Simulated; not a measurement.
# SiNH₃ (singlet): from Hartree-Fock to the top rungs at scale of all distances = 2.392, cc-pVDZ

How much of the correlation energy of SiNH₃ (singlet) does each wave-function method recover here?

Computed with an electronic-structure code, Gaussian basis. Level: cc-pVDZ, core rule «outside noble gas», up to 6 orbitals frozen.

To be run: UHF; CCSD(T) on RHF; CCSD(T) on UHF; BCCD(T) on RHF; CISD; CCSDT(Q) on RHF; CCSDT(Q) on UHF; CASSCF and MRCISD+Q, 2 electrons in 2 orbitals; CASSCF and NEVPT2, 2 electrons in 2 orbitals.

10 further runs of the same task are left out: 1 for a known fault of the program, 7 that didn't finish, 2 set aside as unsound or not needed.

## 1. The system

The geometry derives from a PBE0/def2-TZVP stationary point (not a proven minimum). All distances are scaled together.

5 atoms, charge 0, spin multiplicity 1.

Atoms are counted from 1 here; the program's logs count them from 0.

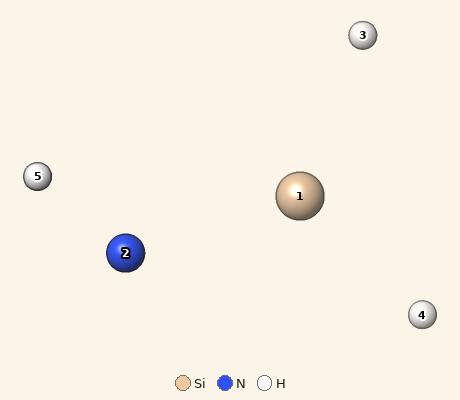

The structure; silicon light orange, nitrogen blue, hydrogen white; atoms are numbered from 1 in the order of the file.

In the tables R marks a restricted determinant and U an unrestricted one; 'pair' is the active space of 2 electrons in 2 orbitals; energies count from the table's Hartree-Fock row.

## 2. UHF

File in.yaml:

```yaml
crystal:
  periodic: [false, false, false]
  atoms:
    - {symbol: Si, position_ang: [0.000000, -0.071186, 1.206736]}
    - {symbol: N, position_ang: [0.000000, 0.273178, -2.587579]}
    - {symbol: H, position_ang: [0.000000, -3.018718, 3.211753]}
    - {symbol: H, position_ang: [0.000000, 2.881272, 3.145552]}
    - {symbol: H, position_ang: [0.000000, -1.675192, -4.024162]}
basis:
  gaussian: {orbitals: cc-pVDZ}
magnetization: {spin_polarized: true, initial_magnetization: 0}
hamiltonian: {xc: hf}
output: {orbitals: {seedname: orbitals}}
```

Run with:

```sh
dft run in.yaml --threads 1 --pin off --events-out ev --progress --plain --max-ram 2393MiB
```

Standard output (excerpt; [...] marks lines left out):

```text
Functional definition: HF
  name "HF"
  cite "Fock, Z. Phys. 61, 126 (1930) doi:10.1007/BF01340294"
  parent pbe
[...]
459 factors; integrals over basis functions are off by at most 6.7e-4 eV
[...]
mean field -9380.85064872 eV, -344.7399027713 hartree, gradient 2.4e-6 eV, S^2 3.951626; 13 other end points of the search recorded, 0 dependent functions left out
reference -9380.85064872 eV, -344.7399027713 hartree; 12, 12 occupied and 35, 35 virtual orbitals, 459 factors
Total energy: -9380.85064872 eV, -344.7399027713 hartree
```

It took 3.7 s on 1 thread of Intel Xeon Platinum 8488C, shared host.

From the report: ⟨S²⟩ of the determinant 3.952 (pure singlet: 0.00). The determinant is far from a pure spin state, so its energy mixes those of several spin states (harmless only where they are near-degenerate, as at dissociation).

The unrestricted solution breaks the spin symmetry, so the restricted determinant is unstable here.

## 3. CCSD(T) on RHF

in.yaml: that of step 2 with these lines changed.

```diff
@@ -10,4 +10,3 @@
   gaussian: {orbitals: cc-pVDZ}
-magnetization: {spin_polarized: true, initial_magnetization: 0}
-hamiltonian: {xc: hf}
-output: {orbitals: {seedname: orbitals}}
+magnetization: {spin_polarized: false}
+correlation: {method: ccsd_t, electrons: outside_noble_gas}
```

The command is unchanged.

Standard output (excerpt; [...] marks lines left out):

```text
Functional definition: HF
  name "HF"
  cite "Fock, Z. Phys. 61, 126 (1930) doi:10.1007/BF01340294"
  parent pbe
[...]
459 factors; integrals over basis functions are off by at most 6.7e-4 eV
[...]
mean field -9367.94657374 eV, -344.2656867629 hartree, gradient 1.2e-6 eV, S^2 0.000000; 21 other end points of the search recorded, 0 dependent functions left out; unrestricted orbitals would lower it
[...]
determinant -9367.94657374 eV, -344.2656867629 hartree, with singles and doubles -9381.10592662 eV, -344.7492840614 hartree
determinant -9367.91340702 eV, -344.2644679080 hartree, with singles and doubles -9381.14491367 eV, -344.7507168089 hartree
determinant -9365.58256156 eV, -344.1788109176 hartree, with singles and doubles -9378.21652411 eV, -344.6431004777 hartree
determinant -9365.49472444 eV, -344.1755829630 hartree, with singles and doubles -9378.04409805 eV, -344.6367639368 hartree
determinant -9365.48636572 eV, -344.1752757855 hartree, with singles and doubles -9378.22064271 eV, -344.6432518332 hartree
[...]
determinant -9367.94657374 eV, -344.2656867629 hartree, with singles and doubles -9381.53332738 eV, -344.7649907496 hartree
determinant -9367.91340702 eV, -344.2644679080 hartree, with singles and doubles -9381.59648067 eV, -344.7673115900 hartree
[...]
unrestricted determinant -9380.85064864 eV, -344.7399027684 hartree, S^2 3.9516
6 core orbitals not correlated: weight in the atoms' cores, before any rotation towards them, 1.000 or more for the frozen orbitals, at most 0.000 for the correlated occupied ones
reference -9367.91340702 eV, -344.2644679080 hartree; 6, 6 occupied and 35, 35 virtual orbitals, 459 factors
second order -9.04972139 eV of doubles, -0.00000000 eV of singles
cycle   1  -10.48388904 eV  change    -1.6e0 eV  update   3.6e-1
[...]
cycle  43  -13.68301660 eV  change    5.8e-6 eV  update   4.8e-6
perturbative correction -1.49026324 eV, -0.0547661641 hartree
WARN: these amplitudes may be one of several solutions (largest doubles amplitude 0.46, level shift 0.24 eV)
WARN: in the space of 8 natural orbitals, full CI finds another state of this spin 2.155 eV below this run's state, or below the method's energy where it doesn't find this run's state
Total energy: -9383.08668686 eV, -344.8220756574 hartree
```

Run time: 13 s. Hardware: 1 thread of Intel Xeon Platinum 8488C, shared host.

From the report: correlation -15.1733 eV; T1 0.087; largest double amplitude 0.46. The report flags that the cluster equations may have other roots.

## 4. CCSD(T) on UHF

in.yaml: that of step 3 with these lines changed.

```diff
@@ -10,3 +10,3 @@
   gaussian: {orbitals: cc-pVDZ}
-magnetization: {spin_polarized: false}
+magnetization: {spin_polarized: true, initial_magnetization: 0}
 correlation: {method: ccsd_t, electrons: outside_noble_gas}
```

Same command.

Standard output (excerpt; [...] marks lines left out):

```text
Functional definition: HF
  name "HF"
  cite "Fock, Z. Phys. 61, 126 (1930) doi:10.1007/BF01340294"
  parent pbe
[...]
459 factors; integrals over basis functions are off by at most 6.7e-4 eV
[...]
mean field -9380.85064872 eV, -344.7399027713 hartree, gradient 2.4e-6 eV, S^2 3.951626; 42 other end points of the search recorded, 0 dependent functions left out
determinant -9380.85064872 eV, -344.7399027713 hartree, with singles and doubles -9385.03149738 eV, -344.8935461258 hartree
determinant -9380.84666015 eV, -344.7397561943 hartree, with singles and doubles -9385.02860312 eV, -344.8934397639 hartree
determinant -9380.78984141 eV, -344.7376681442 hartree, with singles and doubles -9384.97964784 eV, -344.8916406903 hartree
determinant -9380.77123108 eV, -344.7369842270 hartree, with singles and doubles -9384.94584146 eV, -344.8903983288 hartree
[...]
determinant -9380.47522093 eV, -344.7261060546 hartree, with singles and doubles -9384.67088226 eV, -344.8802937647 hartree
determinant -9380.43527002 eV, -344.7246378859 hartree, with singles and doubles -9384.61452877 eV, -344.8782228122 hartree
determinant -9378.18463571 eV, -344.6419286006 hartree, with singles and doubles -9384.59187068 eV, -344.8773901428 hartree
6 core orbitals not correlated: weight in the atoms' cores, before any rotation towards them, 1.000 or more for the frozen orbitals, at most 0.000 for the correlated occupied ones
reference -9380.85064872 eV, -344.7399027713 hartree; 6, 6 occupied and 35, 35 virtual orbitals, 459 factors
second order -3.20496008 eV of doubles, -0.00000000 eV of singles
cycle   1  -4.19126768 eV  change   -8.6e-7 eV  update   7.2e-6
perturbative correction -0.05688537 eV, -0.0020904987 hartree
WARN: the results are in doubt because among natural orbitals the method converges to other amplitudes
Total energy: -9385.09880177 eV, -344.8960195165 hartree
In doubt: among natural orbitals the method converges to other amplitudes
```

It took 50 s on 1 thread of Intel Xeon Platinum 8488C, shared host.

From the report: ⟨S²⟩ of the determinant 3.952 (pure singlet: 0.00); correlation -4.2482 eV; T1 0.013; largest double amplitude 0.09. The determinant is far from a pure spin state, so its energy mixes those of several spin states (harmless only where they are near-degenerate, as at dissociation). Mind the lines of doubt at the end of the log.

## 5. BCCD(T) on RHF

in.yaml: that of step 4 with these lines changed.

```diff
@@ -10,3 +10,3 @@
   gaussian: {orbitals: cc-pVDZ}
-magnetization: {spin_polarized: true, initial_magnetization: 0}
-correlation: {method: ccsd_t, electrons: outside_noble_gas}
+magnetization: {spin_polarized: false}
+correlation: {method: bccd_t, electrons: outside_noble_gas}
```

Same command.

Standard output (excerpt; [...] marks lines left out):

```text
Functional definition: HF
  name "HF"
  cite "Fock, Z. Phys. 61, 126 (1930) doi:10.1007/BF01340294"
  parent pbe
[...]
459 factors; integrals over basis functions are off by at most 6.7e-4 eV
[...]
mean field -9367.94657374 eV, -344.2656867629 hartree, gradient 1.2e-6 eV, S^2 0.000000; 21 other end points of the search recorded, 0 dependent functions left out; unrestricted orbitals would lower it
[...]
determinant -9367.94657374 eV, -344.2656867629 hartree, with singles and doubles -9381.10592662 eV, -344.7492840614 hartree
determinant -9367.91340702 eV, -344.2644679080 hartree, with singles and doubles -9381.14491367 eV, -344.7507168089 hartree
determinant -9365.58256156 eV, -344.1788109176 hartree, with singles and doubles -9378.21652411 eV, -344.6431004777 hartree
determinant -9365.49472444 eV, -344.1755829630 hartree, with singles and doubles -9378.04409805 eV, -344.6367639368 hartree
determinant -9365.48636572 eV, -344.1752757855 hartree, with singles and doubles -9378.22064271 eV, -344.6432518332 hartree
[...]
determinant -9367.94657374 eV, -344.2656867629 hartree, with singles and doubles -9381.53332738 eV, -344.7649907496 hartree
determinant -9367.91340702 eV, -344.2644679080 hartree, with singles and doubles -9381.59648067 eV, -344.7673115900 hartree
[...]
unrestricted determinant -9380.85064864 eV, -344.7399027684 hartree, S^2 3.9516
6 core orbitals not correlated: weight in the atoms' cores, before any rotation towards them, 1.000 or more for the frozen orbitals, at most 0.000 for the correlated occupied ones
reference -9367.91340702 eV, -344.2644679080 hartree; 6, 6 occupied and 35, 35 virtual orbitals, 459 factors
second order -9.04972139 eV of doubles, -0.00000000 eV of singles
cycle   1  -10.46078724 eV  change    -1.6e0 eV  update   3.6e-1
[...]
cycle  69  -13.75052662 eV  change    4.5e-6 eV  update   2.3e-6
perturbative correction -1.48914922 eV, -0.0547252243 hartree
WARN: these amplitudes may be one of several solutions (largest doubles amplitude 0.49, level shift 0.24 eV)
WARN: in the space of 8 natural orbitals, full CI finds another state of this spin 2.139 eV below this run's state, or below the method's energy where it doesn't find this run's state
Total energy: -9383.15308285 eV, -344.8245156652 hartree
```

It took 15 s on 1 thread of Intel Xeon Platinum 8488C, shared host.

From the report: correlation -15.2397 eV; largest double amplitude 0.49. The report flags that the cluster equations may have other roots.

## 6. CISD

in.yaml: that of step 5 with these lines changed.

```diff
@@ -10,3 +10,2 @@
   gaussian: {orbitals: cc-pVDZ}
-magnetization: {spin_polarized: false}
-correlation: {method: bccd_t, electrons: outside_noble_gas}
+correlation: {active_space: {ras: {orbitals: [6, 0, 35], electrons: 12, max_holes: 2, max_particles: 2}, fixed_orbitals: true}}
```

Launched as before.

Standard output (excerpt; [...] marks lines left out):

```text
Functional definition: HF
  name "HF"
  cite "Fock, Z. Phys. 61, 126 (1930) doi:10.1007/BF01340294"
  parent pbe
[...]
459 factors; integrals over basis functions are off by at most 6.7e-4 eV
[...]
mean field -9367.94657374 eV, -344.2656867629 hartree, gradient 1.2e-6 eV, S^2 0.000000; 12 other end points of the search recorded, 0 dependent functions left out
reference -9367.94657374 eV, -344.2656867629 hartree; 12, 12 occupied and 35, 35 virtual orbitals, 459 factors
state -9377.05142754 eV, -344.6002839685 hartree
Total energy: -9377.05142754 eV, -344.6002839685 hartree
```

It took 2.7 s on 1 thread of Intel Xeon Platinum 8488C, shared host.

From the report: 35,311 determinants.

(Continued in part 2 of 2.)
